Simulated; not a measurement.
# CHN (singlet): correlated methods under varied settings at distance C2–H3 = 2.847 Å

Aim: run CHN (singlet) at one geometry under a spread of methods and options, and see what each costs and gives.

The runs use an electronic-structure code, Gaussian basis; the settings change from run to run.

16 further runs of the same task are left out: 13 that didn't finish, 3 set aside as unsound or not needed.

### 1 What is computed

The geometry derives from a PBE0/def2-TZVP stationary point (not a proven minimum). One bond is set to the value named and the two fragments are kept rigid.

3 atoms, charge 0, spin multiplicity 1.

Atoms are counted from 1 here; the program's logs count them from 0.

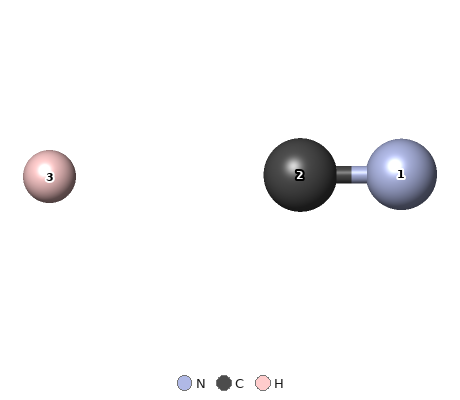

The structure; nitrogen light blue, carbon dark grey, hydrogen pink; atoms are numbered from 1 in the order of the file.

As a file:

```xyz
3
charge 0, multiplicity 1
N     0.00000    0.00000   -1.71274
C     0.00000    0.00000   -0.56713
H     0.00000    0.00000    2.27987
```

### 2 NEVPT2(10,6)/STO-3G

File in.yaml:

```yaml
crystal:
  periodic: [false, false, false]
  atoms:
    - {symbol: N, position_ang: [0.000000, 0.000000, -1.712737]}
    - {symbol: C, position_ang: [0.000000, 0.000000, -0.567131]}
    - {symbol: H, position_ang: [0.000000, 0.000000, 2.279869]}
basis:
  gaussian: {orbitals: STO-3G}
hamiltonian: {pseudopotentials: {relativity: scalar}}
correlation: {method: sc_nevpt2, electrons: all, active_space: {window: {electrons: 10, orbitals: 6}}}
output: {forces: true}
```

Command:

```console
dft run in.yaml --threads 1 --pin off --events-out ev --progress --plain --max-ram 2393MiB
```

The program printed:

```text
Functional definition: HF
  name "HF"
  cite "Fock, Z. Phys. 61, 126 (1930) doi:10.1007/BF01340294"
  parent pbe
  exchange = exact_x
  correlation = 0
144 factors; integrals over basis functions are off by at most 2.7e-5 eV
mean field evaluation 1: about -2480.5537 eV, gradient 2.3e1 eV
mean field evaluation 2: about -2480.5595 eV, gradient 2.3e1 eV
mean field evaluation 4: about -2484.2829 eV, gradient 5.2e0 eV
mean field evaluation 8: about -2484.6249 eV, gradient 1.0e-1 eV
mean field evaluation 16: about -2482.2728 eV, gradient 3.3e-1 eV
mean field -2484.62170534 eV, -91.3081635341 hartree, gradient 2.1e-6 eV, S^2 0.000000; 2 other end points of the search recorded, 0 dependent functions left out; unrestricted orbitals would lower it
reference -2484.62170534 eV, -91.3081635341 hartree; 7, 7 occupied and 4, 4 virtual orbitals, 144 factors
state -2489.82236780 eV, -91.4992843546 hartree
state -2489.82236780 eV, -91.4992843546 hartree; corrected -2493.18921151 eV, -91.6230135788 hartree
the calculation of the forces begins
Total energy: -2493.18921151 eV, -91.6230135788 hartree
Relativity: scalar
Atom 0 at     0.000000     0.000000    -1.712737 Å, force     0.000000    -0.000000   -10.802798 eV/Å
Atom 1 at     0.000000     0.000000    -0.567131 Å, force    -0.000000     0.000000    11.084508 eV/Å
Atom 2 at     0.000000     0.000000     2.279869 Å, force    -0.000000    -0.000000    -0.281710 eV/Å
Dipole moment:     0.000000     0.000000     0.246438 e Å
```

It took 0.15 s on 1 thread of Arm Neoverse V1, shared host.

From the report: 18 determinants; active occupations 2.00, 2.00, 2.00, 2.00, 1.20, 0.80.

### 3 CCSD/pcseg-2

File in.yaml:

```yaml
crystal:
  periodic: [false, false, false]
  atoms:
    - {symbol: N, position_ang: [0.000000, 0.000000, -1.712737]}
    - {symbol: C, position_ang: [0.000000, 0.000000, -0.567131]}
    - {symbol: H, position_ang: [0.000000, 0.000000, 2.279869]}
basis:
  gaussian: {orbitals: pcseg-2}
magnetization: {spin_polarized: false}
hamiltonian: {xc: {name: r2SCAN}}
correlation: {method: ccsd, electrons: outside_noble_gas}
scf: {lower_state_search: off}
```

Launched as before.

The program printed, cut to the lines that bear on the results:

```text
Functional definition: r2SCAN
  name "r2SCAN"
  cite "Furness, Kaplan, Ning, Perdew & Sun, J. Phys. Chem. Lett. 11, 8208 (2020) doi:10.1021/acs.jpclett.0c02405"
  cite "Furness, Kaplan, Ning, Perdew & Sun, J. Phys. Chem. Lett. 11, 9248 (2020) doi:10.1021/acs.jpclett.0c03077"
  parent r2scan
[...]
432 factors; integrals over basis functions are off by at most 1.2e-3 eV
[...]
mean field -2535.16342583 eV, -93.1655375036 hartree, gradient 1.4e-6 eV, S^2 0.000000; 0 other end points of the search recorded, 0 dependent functions left out
2 core orbitals not correlated: weight in the atoms' cores, before any rotation towards them, 1.000 or more for the frozen orbitals, at most 0.000 for the correlated occupied ones
reference -2519.06746591 eV, -92.5740218868 hartree; 5, 5 occupied and 67, 67 virtual orbitals, 432 factors
second order -12.17460485 eV of doubles, -0.58403694 eV of singles
cycle   1  -10.64213255 eV  change   -7.1e-1 eV  update   1.2e-1
[...]
cycle  17  -12.16593624 eV  change    1.9e-6 eV  update   6.7e-7
WARN: these amplitudes may be one of several solutions (largest doubles amplitude 0.54, level shift 6.99 eV)
Total energy: -2531.23340215 eV, -93.0211117973 hartree
Checks for a lower state left out: stability, starts, cluster_reference, orbital_swaps, neighbouring_geometries, increment
```

Wall time 2.6 s (1 thread of Arm Neoverse V1, shared host).

From the report: correlation -12.1659 eV; T1 0.045; largest double amplitude 0.54. The orbitals are Kohn-Sham ones, so correlation energy and T1 don't compare with those on Hartree-Fock orbitals. The report flags that the cluster equations may have other roots.

### 4 BCCD/6-31G

File in.yaml:

```yaml
crystal:
  periodic: [false, false, false]
  atoms:
    - {symbol: N, position_ang: [0.000000, 0.000000, -1.712737]}
    - {symbol: C, position_ang: [0.000000, 0.000000, -0.567131]}
    - {symbol: H, position_ang: [0.000000, 0.000000, 2.279869]}
basis:
  gaussian: {orbitals: 6-31G}
magnetization: {spin_polarized: true, initial_magnetization: 0}
hamiltonian: {xc: {name: PBE0}}
correlation: {method: bccd, electrons: outside_noble_gas}
scf: {lower_state_search: off}
output: {forces: true}
```

Launched as before.

The program printed, cut to the lines that bear on the results:

```text
Functional definition: PBE0
  name "PBE0"
  cite "Adamo & Barone, J. Chem. Phys. 110, 6158 (1999) doi:10.1063/1.478522"
  cite "Perdew, Burke & Ernzerhof, Phys. Rev. Lett. 77, 3865 (1996) doi:10.1103/PhysRevLett.77.3865"
  parent pbe
[...]
291 factors; integrals over basis functions are off by at most 1.9e-4 eV
[...]
a density is far from that of the atoms, so the factors are made again for it
311 factors; integrals over basis functions are off by at most 1.0e-4 eV
[...]
mean field -2532.47976487 eV, -93.0669147827 hartree, gradient 1.4e-6 eV, S^2 0.921054; 1 other end points of the search recorded, 0 dependent functions left out
2 core orbitals not correlated: weight in the atoms' cores, before any rotation towards them, 1.000 or more for the frozen orbitals, at most 0.000 for the correlated occupied ones
reference -2520.51837146 eV, -92.6273416824 hartree; 5, 5 occupied and 13, 13 virtual orbitals, 311 factors
second order -6.11913794 eV of doubles, -0.29569142 eV of singles
cycle   1  -5.41528126 eV  change    9.9e-1 eV  update   1.3e-1
[...]
cycle  22  -5.96086011 eV  change    1.7e-6 eV  update   9.8e-7
[...]
Total energy: -2526.47923157 eV, -92.8463992509 hartree
Atom 0 at     0.000000     0.000000    -1.712737 Å, force     0.000000     0.000000    -6.265836 eV/Å
Atom 1 at     0.000000     0.000000    -0.567131 Å, force    -0.000000     0.000000     6.443355 eV/Å
Atom 2 at     0.000000     0.000000     2.279869 Å, force     0.000000    -0.000000    -0.177519 eV/Å
Dipole moment:    -0.000000     0.000000     0.384847 e Å
Checks for a lower state left out: starts, cluster_reference, orbital_swaps, neighbouring_geometries, increment
```

Wall time 2.1 s (1 thread of Arm Neoverse V1, shared host).

From the report: ⟨S²⟩ of the determinant 0.921 (pure singlet: 0.00); correlation -5.9609 eV; largest double amplitude 0.11. The determinant is far from a pure spin state, so its energy mixes those of several spin states (harmless only where they are near-degenerate, as at dissociation).

### 5 CASCI(2,5)/6-31G

File in.yaml:

```yaml
crystal:
  periodic: [false, false, false]
  atoms:
    - {symbol: N, position_ang: [0.000000, 0.000000, -1.712737]}
    - {symbol: C, position_ang: [0.000000, 0.000000, -0.567131]}
    - {symbol: H, position_ang: [0.000000, 0.000000, 2.279869]}
basis:
  gaussian: {orbitals: 6-31G}
correlation: {active_space: {window: {electrons: 2, orbitals: 5}, fixed_orbitals: true}}
accuracy: high
```

Same command.

The program printed:

```text
Functional definition: HF
  name "HF"
  cite "Fock, Z. Phys. 61, 126 (1930) doi:10.1007/BF01340294"
  parent pbe
  exchange = exact_x
  correlation = 0
463 factors; integrals over basis functions are off by at most 3.0e-9 eV
mean field evaluation 1: about -2513.2072 eV, gradient 3.2e1 eV
mean field evaluation 2: about -2513.2202 eV, gradient 3.2e1 eV
mean field evaluation 4: about -2516.8648 eV, gradient 8.6e0 eV
mean field evaluation 8: about -2517.4779 eV, gradient 2.0e-1 eV
mean field evaluation 16: about -2511.5873 eV, gradient 1.9e1 eV
mean field evaluation 32: about -2514.7117 eV, gradient 1.0e0 eV
mean field -2517.47774595 eV, -92.5156007559 hartree, gradient 2.4e-8 eV, S^2 0.000000; 3 other end points of the search recorded, 0 dependent functions left out
reference -2517.47774595 eV, -92.5156007559 hartree; 7, 7 occupied and 13, 13 virtual orbitals, 463 factors
state -2520.21858134 eV, -92.6163245989 hartree
Total energy: -2520.21858134 eV, -92.6163245989 hartree
```

Wall time 0.21 s (1 thread of Arm Neoverse V1, shared host).

From the report: 11 determinants; active occupations 1.39, 0.61, 0.00, 0.00, 0.00.

### 6 BCCD(T) on UHF/cc-pVDZ

File in.yaml:

```yaml
crystal:
  periodic: [false, false, false]
  atoms:
    - {symbol: N, position_ang: [0.000000, 0.000000, -1.712737]}
    - {symbol: C, position_ang: [0.000000, 0.000000, -0.567131]}
    - {symbol: H, position_ang: [0.000000, 0.000000, 2.279869]}
basis:
  gaussian: {orbitals: cc-pVDZ, fitting: {mean_field: def2-universal-jkfit}}
magnetization: {spin_polarized: true, initial_magnetization: 0}
correlation: {method: bccd_t, electrons: outside_noble_gas}
scf: {lower_state_search: full}
```

Same command.

The program printed, cut to the lines that bear on the results:

```text
Functional definition: HF
  name "HF"
  cite "Fock, Z. Phys. 61, 126 (1930) doi:10.1007/BF01340294"
  parent pbe
[...]
170 factors; integrals over basis functions are off by at most 6.2e-1 eV
[...]
mean field -2522.84573007 eV, -92.7128705339 hartree, gradient 2.1e-6 eV, S^2 1.279527; 16 other end points of the search recorded, 0 dependent functions left out
determinant -2522.84573007 eV, -92.7128705339 hartree, with singles and doubles -2529.94549705 eV, -92.9737821580 hartree
determinant -2522.07408190 eV, -92.6845129866 hartree, with singles and doubles -2528.48436733 eV, -92.9200866311 hartree
2 core orbitals not correlated: weight in the atoms' cores, before any rotation towards them, 1.000 or more for the frozen orbitals, at most 0.000 for the correlated occupied ones
reference -2522.84573007 eV, -92.7128705339 hartree; 5, 5 occupied and 26, 26 virtual orbitals, 170 factors
second order -6.18137782 eV of doubles, -0.00000000 eV of singles
cycle   1  -7.03410627 eV  change    6.6e-2 eV  update   4.0e-2
[...]
cycle  19  -7.06568276 eV  change    2.7e-6 eV  update   2.1e-6
perturbative correction -0.42375148 eV, -0.0155725797 hartree
WARN: the results are in doubt because among natural orbitals full CI differs from the method by -0.132 eV
Total energy: -2530.33516432 eV, -92.9881021659 hartree
In doubt: among natural orbitals full CI differs from the method by -0.132 eV
```

Run time: 2.5 s. Hardware: 1 thread of Arm Neoverse V1, shared host.

From the report: ⟨S²⟩ of the determinant 1.280 (pure singlet: 0.00); correlation -7.4894 eV; largest double amplitude 0.09. The determinant is far from a pure spin state, so its energy mixes those of several spin states (harmless only where they are near-degenerate, as at dissociation). The program marks this result as in doubt; its last lines say why.

### 7 BCCD(T) on UHF/def2-SVP

File in.yaml:

```yaml
crystal:
  periodic: [false, false, false]
  atoms:
    - {symbol: N, position_ang: [0.000000, 0.000000, -1.712737]}
    - {symbol: C, position_ang: [0.000000, 0.000000, -0.567131]}
    - {symbol: H, position_ang: [0.000000, 0.000000, 2.279869]}
basis:
  gaussian: {orbitals: def2-SVP}
magnetization: {spin_polarized: true, initial_magnetization: 0}
correlation: {method: bccd_t, electrons: all}
```

Same command.

The program printed, cut to the lines that bear on the results:

```text
Functional definition: HF
  name "HF"
  cite "Fock, Z. Phys. 61, 126 (1930) doi:10.1007/BF01340294"
  parent pbe
[...]
339 factors; integrals over basis functions are off by at most 7.8e-4 eV
[...]
mean field -2520.56831514 eV, -92.6291770789 hartree, gradient 2.5e-6 eV, S^2 1.300979; 11 other end points of the search recorded, 0 dependent functions left out
determinant -2520.56831514 eV, -92.6291770789 hartree, with singles and doubles -2527.74057114 eV, -92.8927526254 hartree
determinant -2519.67579228 eV, -92.5963774688 hartree, with singles and doubles -2526.22744578 eV, -92.8371462938 hartree
reference -2520.56831514 eV, -92.6291770789 hartree; 7, 7 occupied and 26, 26 virtual orbitals, 339 factors
second order -6.26454044 eV of doubles, -0.00000000 eV of singles
cycle   1  -7.10966881 eV  change    6.3e-2 eV  update   3.9e-2
[...]
cycle  19  -7.14014871 eV  change    8.0e-6 eV  update   3.4e-6
perturbative correction -0.42639409 eV, -0.0156696940 hartree
WARN: the results are in doubt because among natural orbitals full CI differs from the method by -0.132 eV
Total energy: -2528.13485795 eV, -92.9072423983 hartree
In doubt: among natural orbitals full CI differs from the method by -0.132 eV
```

Wall time 4 s (1 thread of Arm Neoverse V1, shared host).

From the report: ⟨S²⟩ of the determinant 1.301 (pure singlet: 0.00); correlation -7.5665 eV; largest double amplitude 0.10. The determinant is far from a pure spin state, so its energy mixes those of several spin states (harmless only where they are near-degenerate, as at dissociation). Mind the lines of doubt at the end of the log.

### 8 All runs side by side

Where basis and cores are those of an earlier FCI/6-31G run (-2526.9164 eV), and the state is the same kind, the miss against it is given. † marks a result that the program doubts.

| level | correlated | functions | energy (eV) | from FCI (meV) | time |
| --- | --- | --- | --- | --- | --- |
| NEVPT2(10,6)/STO-3G (relativity set) | all | 11 | -2493.1892 |  | 0.15 s |
| CCSD/pcseg-2 (on r2SCAN orbitals) † | outside noble gas | 74 | -2531.2334 |  | 2.6 s |
| BCCD/6-31G (on PBE0 orbitals) | outside noble gas | 20 | -2526.4792 | 437.1 | 2.1 s |
| CASCI(2,5)/6-31G |  | 20 | -2520.2186 | 6697.8 | 0.21 s |
| BCCD(T) on UHF/cc-pVDZ † | outside noble gas | 33 | -2530.3352 |  | 2.5 s |
| BCCD(T) on UHF/def2-SVP † | all | 33 | -2528.1349 |  | 4 s |

### 9 What came out

```
quantity                                         value
    runs                                             6
quickest  NEVPT2(10,6)/STO-3G (relativity set), 0.15 s
 slowest                BCCD(T) on UHF/def2-SVP †, 4 s
```

**Reading.** Total energies in different bases, with other cores or another treatment of relativity can't be set against each other. BCCD(T) on UHF/def2-SVP † took 27 times as long as NEVPT2(10,6)/STO-3G (relativity set); the jobs differ in more than the method. Hartree-Fock, CASSCF and CASCI lack dynamic correlation by design. Cores frozen from Kohn-Sham orbitals shift the total energy.
